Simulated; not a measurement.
## Single-point calculation, with input and output: Fe3N

Fe3N (8 atoms in the cell), computed with DFT PBEsol, scalar-relativistic, plane waves, PAW, spin-polarised.

The structure derives from an entry of the Crystallography Open Database. Figures and captions count atoms from 1; the log counts them from 0 in places.

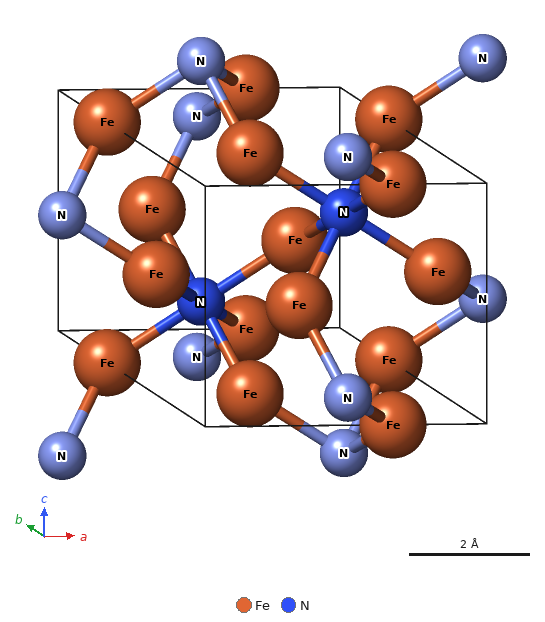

*The structure as given in the input (ball-and-stick view of the cell of the calculation, seen at an oblique angle; neighbours outside the cell are drawn fainter). An atom can appear more than once, as a periodic image.*

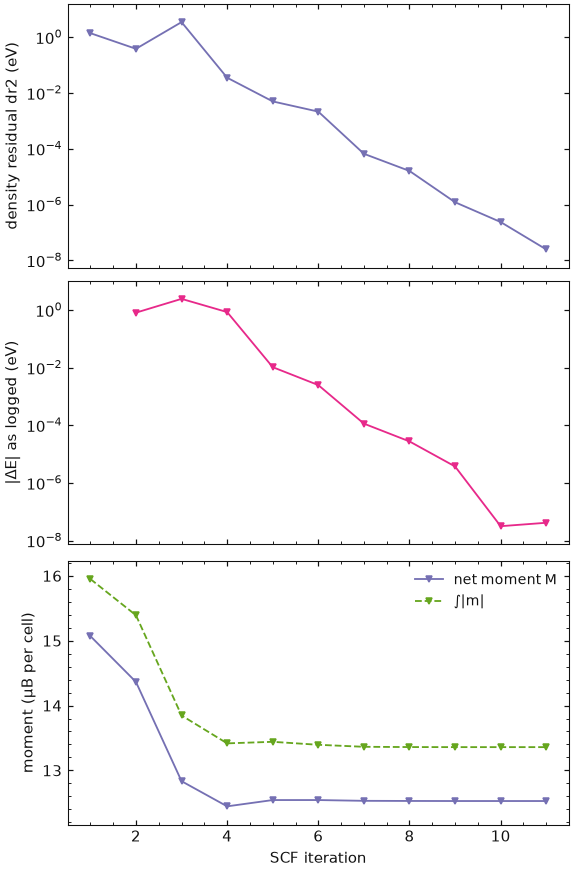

*Convergence of the self-consistent field: density residual dr2, size of the energy change and magnetic moment against the SCF iteration.*

The residual comes down, with one marked jump up, by a factor of about 9, at step 3. The net moment goes from 15.1 to 12.5 μB per cell.

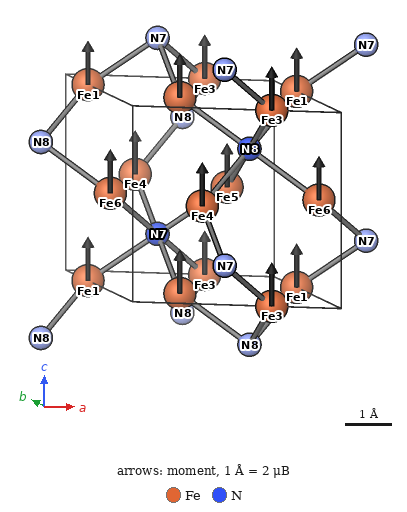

*Magnetic moments of the sites as black arrows (ball-and-stick view of the cell of the calculation, seen slightly off an axis; neighbours outside the cell are drawn fainter; atoms are numbered from 1 in the order of the input); small moments hardly show. The run is collinear, so the axis drawn is arbitrary.*

Site moments: all 6 Fe atoms (1.98 μB); N7, N8 (−0.06 μB). They are counted near the atoms and needn't add up to the moment of the cell.

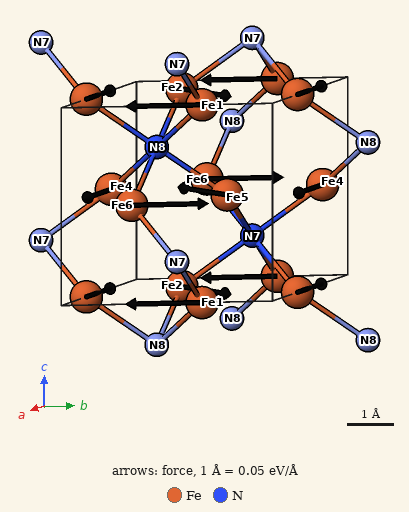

*Forces on the atoms as black arrows (ball-and-stick view of the cell of the calculation, seen slightly off an axis; neighbours outside the cell are drawn fainter; atoms are numbered from 1 in the order of the input).*

The largest act on all 6 Fe atoms (0.09 eV/Å). The geometry is not a stationary point of this energy.

These pictures come from the run below.

## Input
```yaml
crystal:
  lattice:
    - [4.716, 0.0, 0.0]
    - [-2.358, 4.0841758042, 0.0]
    - [0.0, 0.0, 4.394]
  atoms:
    - { symbol: Fe, position: [0.0, 0.66655, 0.0], spin: 4.0 }
    - { symbol: Fe, position: [0.33345, 0.33345, 0.0], spin: 4.0 }
    - { symbol: Fe, position: [0.66655, 0.0, 0.0], spin: 4.0 }
    - { symbol: Fe, position: [0.33345, 0.0, 0.5], spin: 4.0 }
    - { symbol: Fe, position: [0.66655, 0.66655, 0.5], spin: 4.0 }
    - { symbol: Fe, position: [0.0, 0.33345, 0.5], spin: 4.0 }
    - { symbol: "N", position: [0.3333333333, 0.6666666667, 0.25] }
    - { symbol: "N", position: [0.6666666667, 0.3333333333, 0.75] }
basis:
  ecutwfc: 420
kpoints:
  mp_grid: { grid: [6, 6, 4] }
hamiltonian:
  xc: pbesol
scf:
  occupations: { method: gaussian, width: 0.1 }
  lower_state_search: "off"
output:
  forces: true
  stress: true
  eigenvalues: true
  populations: true
magnetization:
  spin_polarized: true
```

Launched with:
```bash
dft run input.yaml --threads 2 --pin off --max-ram 5120MiB --backend cpu --events-out ev --progress --plain --runs-dir out
```

## The program's output
```
Engine: dft, aarch64-unknown-linux-gnu
Pseudopotentials: kind: paw
Pseudopotential: Fe, paw, valence charge 16, recommended cutoff 420 eV (normal), Fe.paw
Pseudopotential: N, paw, valence charge 5, recommended cutoff 420 eV (normal), N.paw
Functional definition: PBEsol
  exchange = pbesol_x
  correlation = pbesol_c
Crystal: 8 atoms, lattice volume = 84.633 Å³
Basis set: ecut = 420 eV, 1653 PW (Γ), exchange–correlation on 64×64×60 points (8 copies of the dense FFT grid, shifted against one another)
Bands: 78, of which v1, the nominal top of the filled ones, is band 53 counted from 1 (52 counted from 0)
Symmetry: 12 space group operations
Space group: P6322 (ITA 182), of the structure as read, at distance tolerance 4.4e-5 Å
Magnetic group: BNS 182.179 (UNI 1409), of the structure as read, at distance tolerance 4.4e-5 Å
k-points: 21 of 144 (time reversal used)
Non-local potential: Fe, projectors of the file, l = 0: 3, l = 1: 2, l = 2: 3, l = 3: 1
Non-local potential: N, projectors of the file, l = 0: 2, l = 1: 2, l = 2: 1
PAW form: soft (Blöchl's): semilocal exchange-correlation on the pseudo side does not see the compensation charge
PAW frozen core: Fe, regenerated for the run's functional, and the local potential with it (the file was generated under x = pbe(κ = 0.804, μ = 0.2195149727645171), c = pbe(β = 0.06672455060314922))
PAW frozen core: N, regenerated for the run's functional, and the local potential with it (the file was generated under x = pbe(κ = 0.804, μ = 0.2195149727645171), c = pbe(β = 0.06672455060314922))
PAW one-centre angular grid: Fe, 590 points (default); XC on 64 Gauss nodes
PAW one-centre angular grid: N, 110 points (default); XC on 64 Gauss nodes
Initial density: superposition of atomic densities (chi_scale 0.1, normalization cell, long waves kept (reshape's long-wave potential 0.02 eV rms))
Starting moments: Σ|m| = 24 μB on 6 of 8 sites
Initial wavefunctions: pseudopotential atomic-orbital guess
Functional: x = pbesol(κ = 0.804, μ = 0.12345679012345678), c = pbesol(β = 0.046)
iter 1 solved again at ethr=1.31e-3 eV; its pass at ethr=3.10e-3 eV (dr2=1.39e0 eV) is discarded
SCF iter   1: F=—  HF=-27448.575252 eV  |F-HF|=—  |Δ(HF+E_count)|=         —  Δρ=1.20e-1 (↑9.28e-2 ↓1.20e-1)  dr2=1.39e0  dr2_m=8.48e0  M=15.071 μB ∫|m|=15.951 μB  β_m=0.30  ethr=1.31e-3  ⟨swp⟩=1.8  Hψ=14381  notcnv=0
Mixer restart at iter 1: flushing history
preconditioner: auto → Kerker (q_TF=auto, 2.833 Å⁻¹)  [metal: Δε(μ)=0.042 eV  Ē_g=10.662 eV  σ=0.100 eV  W_gap=0.24  n_scr=26 (ndim 8)  ℏωp=30.7 eV  f_vac=0.000  D(μ)=6.54/eV (n_scr^D=70)]
spin=Collinear: Kerker preconditioning applied to the charge; magnetization (m = ρ↑ − ρ↓) channel mixes plain (no charge-response kernel on spin).
spin-set hold released at iteration 1 (the charge has settled, or the pull on large starting moments outlasts its swing): the magnetisation degrees of freedom join the quasi-Newton model from the next iteration; the mixer history was flushed
SCF iter   2: F=—  HF=-27449.385252 eV  |F-HF|=—  |Δ(HF+E_count)|=   8.10e-1  Δρ=8.86e-2 (↑8.86e-2 ↓8.58e-2)  dr2=3.82e-1  dr2_m=5.74e0  M=14.364 μB ∫|m|=15.392 μB  β_m=0.65  ethr=1.31e-3  ⟨swp⟩=2.3  Hψ=5026  notcnv=0
SCF iter   3: F=—  HF=-27451.823947 eV  |F-HF|=—  |Δ(HF+E_count)|=    2.44e0  Δρ=4.87e-2 (↑3.13e-2 ↓4.87e-2)  dr2=3.46e0  dr2_m=7.77e-2  M=12.834 μB ∫|m|=13.847 μB  β_m=0.54  ethr=3.60e-4  ⟨swp⟩=3.0  Hψ=7215  notcnv=0  defer=417
SCF iter   4: F=—  HF=-27450.976152 eV  |F-HF|=—  |Δ(HF+E_count)|=   8.48e-1  Δρ=7.55e-3 (↑7.55e-3 ↓6.87e-3)  dr2=3.52e-2  dr2_m=1.91e-2  M=12.446 μB ∫|m|=13.417 μB  β_m=0.67  ethr=3.60e-4  ⟨swp⟩=3.0  Hψ=6334  notcnv=0  defer=417
SCF iter   5: F=—  HF=-27450.986595 eV  |F-HF|=—  |Δ(HF+E_count)|=   1.04e-2  Δρ=2.85e-3 (↑1.62e-3 ↓2.85e-3)  dr2=4.97e-3  dr2_m=3.08e-3  M=12.543 μB ∫|m|=13.441 μB  β_m=0.75  ethr=3.32e-5  ⟨swp⟩=1.8  Hψ=4283  notcnv=0  defer=417
SCF iter   6: F=—  HF=-27450.989080 eV  |F-HF|=—  |Δ(HF+E_count)|=   2.48e-3  Δρ=1.51e-3 (↑3.86e-4 ↓1.51e-3)  dr2=2.14e-3  dr2_m=4.69e-4  M=12.543 μB ∫|m|=13.395 μB  β_m=0.88  ethr=4.69e-6  ⟨swp⟩=2.2  Hψ=3763  notcnv=0  defer=417
SCF iter   7: F=—  HF=-27450.988966 eV  |F-HF|=—  |Δ(HF+E_count)|=   1.14e-4  Δρ=1.57e-4 (↑1.47e-4 ↓1.57e-4)  dr2=6.60e-5  dr2_m=1.08e-5  M=12.531 μB ∫|m|=13.364 μB  β_m=0.94  ethr=2.02e-6  ⟨swp⟩=2.0  Hψ=3582  notcnv=0  defer=417
SCF iter   8: F=—  HF=-27450.988993 eV  |F-HF|=—  |Δ(HF+E_count)|=   2.75e-5  Δρ=9.34e-5 (↑9.34e-5 ↓5.29e-5)  dr2=1.60e-5  dr2_m=6.75e-7  M=12.529 μB ∫|m|=13.360 μB  β_m=0.97  ethr=6.23e-8  ⟨swp⟩=2.0  Hψ=3777  notcnv=0  defer=417
SCF iter   9: F=—  HF=-27450.988990 eV  |F-HF|=—  |Δ(HF+E_count)|=   3.71e-6  Δρ=2.42e-5 (↑2.42e-5 ↓2.13e-5)  dr2=1.21e-6  dr2_m=1.95e-8  M=12.528 μB ∫|m|=13.359 μB  β_m=0.98  ethr=1.51e-8  ⟨swp⟩=2.0  Hψ=3714  notcnv=0  defer=417
SCF iter  10: F=—  HF=-27450.988990 eV  |F-HF|=—  |Δ(HF+E_count)|=   3.14e-8  Δρ=1.32e-5 (↑1.32e-5 ↓8.08e-6)  dr2=2.36e-7  dr2_m=1.03e-8  M=12.528 μB ∫|m|=13.359 μB  β_m=0.99  ethr=1.14e-9  ⟨swp⟩=1.0  Hψ=2856  notcnv=0  defer=417
SCF iter  11: F=-27450.988990 eV  HF=-27450.988990 eV  |F-HF|=1.99e-8  |Δ(HF+E_count)|=   4.13e-8  Δρ=5.18e-6 (↑2.10e-6 ↓5.18e-6)  dr2=2.46e-8  dr2_m=4.23e-9  M=12.528 μB ∫|m|=13.359 μB  ethr=9.43e-11  ⟨swp⟩=9.6  Hψ=14655  notcnv=0
SCF 1 converged in 11 iterations: F = -27450.988990 eV  dr2 = 2.46e-8
  greatest PAW one-centre occupation: 1.002 electrons in one spin orbital (limit 2), on the Fe atom at site 2 (counted from 0), in its partial waves of l = 1
SCF converged after 11 iterations
Magnetization: 12.5284 μB (59.2642 up, 46.7358 down)
Absolute magnetization: 13.3589 μB (∫|ρ↑−ρ↓|, with the PAW one-centre terms)
Spin contamination: 0.1774 ħ² per cell (⟨S²⟩ above its minimum at these occupations)
Per-site moments (μB) at R_I (Å): [(1.9849225472244505, 0.7909919172409504), (1.9849225472244514, 0.7909919172409505), (1.9849225472244534, 0.7909919172409503), (1.984922547224453, 0.7909919172409504), (1.984922547224451, 0.7909919172409505), (1.9849225472244527, 0.7909919172409503), (-0.06314696826541585, 0.7909919172409504), (-0.06314696826541558, 0.7909919172409503)]
Free energy (F): -27450.988990 eV
Harris-Foulkes:  -27450.988990 eV  (|F-HF|=1.99e-8)
Internal energy: -27450.953407 eV  (E = F + TS)
E sigma→0 (E₀):  -27450.971198 eV
Entropy (-TS):   -0.035582 eV (-4.448 meV/atom)
Fermi energy:    16.844728 eV
--- Per-component energies (eV) ---
  E_band       = -1408.066709
  E_kinetic    = 2354.637611
  E_local      = -13665.615929  (includes V_loc(G=0)·N_el)
  E_nonlocal   = 1416.515179
  E_hartree    = 5680.081565
  E_xc         = -817.072666
  E_vxc        = -1054.539324  (∫ρ·V_xc dr)
  E_paw        = -8253.324735  (= ΣΔE_a)
  E_vpaw       = -1819.249017  (= ΣTr[D̂ρ^β])
  E_aug_tail   = 0.005930  (compensation charges beyond the density's cutoff)
  E_ewald      = -14167.311770
  E_core_change = 1.131408  (= ΣΔE_core)
  E_smearing   = -0.035582  (= −TS)
  E_closure    = -0.000000  (closes the sum)
  Σ components = -27450.988990   (vs F -27450.988990, Δ=0.00e0)
--- Forces (eV/Å), atoms counted from 1 ---
  atom   1  Fe     0.04328992    -0.07498034     0.00000000
  atom   2  Fe     0.04328992     0.07498034    -0.00000000
  atom   3  Fe    -0.08657984    -0.00000000    -0.00000000
  atom   4  Fe     0.08657984    -0.00000000     0.00000000
  atom   5  Fe    -0.04328992    -0.07498034     0.00000000
  atom   6  Fe    -0.04328992     0.07498034    -0.00000000
  atom   7  N      0.00000000    -0.00000000     0.00000000
  atom   8  N      0.00000000     0.00000000     0.00000000
  max |Σ_I F_I| component: 2.78e-17 eV/Å
--- Stress (GPa, compression-positive) ---
      -17.274440       0.000000       0.000000
        0.000000     -17.274440       0.000000
        0.000000      -0.000000     -18.495739
  P = ⅓ Tr σ = -17.6815 GPa (-176.815 kbar)
--- Band table (eV; the first three rows and the last of 42) ---
  k-point 0 ↑: bands = ["-71.3202", "-71.2885", "-71.2832", "-71.2832", "-71.2827", "-71.2827", "-37.7616", "-37.6407", "-37.6407", "-37.6384", "-37.6384", "-37.6218", "-37.4857", "-37.4684", "-37.4220", "-37.4217", "-37.4217", "-37.4152", "-37.4152", "-37.3541", "-37.3541", "-37.3346", "-37.3346", "-37.3230", "-0.5239", "0.6608", "8.8919", "9.6571", "9.6571", "9.8530", "9.8530", "10.5302", "10.8673", "13.0114", "13.0611", "13.0611", "13.2238", "13.4691", "13.4691", "13.8514", "14.1357", "14.2242", "14.2242", "14.3805", "14.3805", "14.4471", "14.6536", "14.6536", "14.8191", "14.8191", "15.3117", "15.4816", "15.4816", "15.6627", "15.6627", "15.6730", "16.5288", "16.5288", "17.2991", "17.6090", "17.6090", "17.6587", "17.9978", "18.1878", "22.1792", "22.1792", "22.2641", "23.7419", "24.4566", "24.4566", "26.6491", "27.6500", "27.6500", "27.9426", "27.9426", "30.0722", "30.1289", "30.1289"]
  k-point 1 ↑: bands = ["-71.3156", "-71.2931", "-71.2834", "-71.2831", "-71.2828", "-71.2825", "-37.7391", "-37.6794", "-37.6784", "-37.6403", "-37.6032", "-37.6007", "-37.4763", "-37.4541", "-37.4521", "-37.4496", "-37.4313", "-37.3983", "-37.3870", "-37.3503", "-37.3468", "-37.3391", "-37.3347", "-37.3313", "-0.3438", "0.4971", "8.9430", "9.2215", "9.3375", "9.7994", "10.1719", "10.3488", "11.7560", "13.0756", "13.1272", "13.3852", "13.4166", "13.5047", "13.5457", "13.8107", "14.0111", "14.0269", "14.0705", "14.1027", "14.1109", "14.3456", "14.7832", "14.9174", "14.9363", "15.1022", "15.2540", "15.2971", "15.3389", "15.5499", "15.6197", "15.6628", "16.1393", "16.7441", "16.9422", "17.0477", "17.5589", "17.9998", "18.2858", "19.1245", "20.9820", "22.6539", "22.6928", "22.9685", "23.4568", "24.2137", "26.4214", "26.5508", "27.8282", "28.3109", "28.9524", "29.7479", "30.0770", "31.5115"]
  k-point 2 ↑: bands = ["-71.3044", "-71.3044", "-71.2834", "-71.2834", "-71.2825", "-71.2825", "-37.6955", "-37.6955", "-37.6876", "-37.6876", "-37.5871", "-37.5871", "-37.4686", "-37.4686", "-37.4538", "-37.4538", "-37.4006", "-37.4006", "-37.3864", "-37.3864", "-37.3399", "-37.3399", "-37.3265", "-37.3265", "0.0846", "0.0846", "9.0944", "9.0944", "9.2042", "9.2042", "10.4667", "10.4667", "12.8396", "12.8396", "13.3681", "13.3681", "13.6153", "13.6153", "13.6911", "13.6911", "13.8232", "13.8232", "13.9998", "13.9998", "14.0310", "14.0310", "14.8680", "14.8680", "15.1393", "15.1393", "15.2924", "15.2924", "15.4335", "15.4335", "15.5178", "15.5178", "15.9571", "15.9571", "17.2774", "17.2774", "17.9284", "17.9284", "18.7605", "18.7605", "21.0029", "21.0029", "23.0683", "23.0683", "24.0729", "24.0729", "26.2616", "26.2616", "27.5126", "27.5126", "28.4741", "28.4741", "33.0033", "33.0033"]
  k-point 20 ↓: bands = ["-68.8147", "-68.8147", "-68.8136", "-68.8136", "-68.8133", "-68.8133", "-35.4840", "-35.4840", "-35.3792", "-35.3792", "-35.3758", "-35.3758", "-34.9978", "-34.9978", "-34.9608", "-34.9608", "-34.9232", "-34.9232", "-34.8619", "-34.8619", "-34.8149", "-34.8149", "-34.8071", "-34.8071", "0.1813", "0.1813", "9.3865", "9.3865", "9.8251", "9.8251", "10.6008", "10.6008", "14.0446", "14.0446", "14.1072", "14.1072", "14.9095", "14.9095", "15.0509", "15.0509", "15.2386", "15.2386", "16.2896", "16.2896", "16.6076", "16.6076", "16.8462", "16.8462", "17.3475", "17.3475", "17.3932", "17.3932", "17.6077", "17.6077", "17.9568", "17.9568", "18.0486", "18.0486", "18.1683", "18.1683", "19.6811", "19.6811", "20.7287", "20.7287", "21.5297", "21.5297", "23.0094", "23.0094", "27.5107", "27.5107", "27.6157", "27.6157", "28.5987", "28.5987", "31.6620", "31.6620", "32.1070", "32.1070"]
--- Löwdin populations: 8 sites ---
  site symbol       q [e]    m [muB]
     0     Fe     15.5775     2.1402
     1     Fe     15.5775     2.1402
     2     Fe     15.5775     2.1402
     3     Fe     15.5775     2.1402
     4     Fe     15.5775     2.1402
     5     Fe     15.5775     2.1402
     6      N      5.6790    -0.0373
     7      N      5.6790    -0.0373
  spilling = 0.011105 (of n_electrons = 106.000000)
```

## Results in brief

| quantity | value |
| --- | --- |
| outcome | converged |
| space group (tolerance 0.01 Å) | P6₃22 (182) |
| electrons treated | 106 |
| free energy | −27450.9890 eV |
| Fermi energy | 16.845 eV |
| gap on the k-point mesh | none (metallic) |
| net moment of the cell | 12.53 μB |
| integrated absolute moment | 13.36 μB |
| pressure | −17.68 GPa |
| largest force (length of the vector) | 0.087 eV/Å |
| hardware | 2 threads of Arm Neoverse V2, 24 GiB of memory available, shared host |
| wall time | 18 s (CPU time 35 s) |
| peak memory | 0.47 GiB |

## Notes

The cell is under a tension of 17.7 GPa at this level, so it is not at its equilibrium volume.
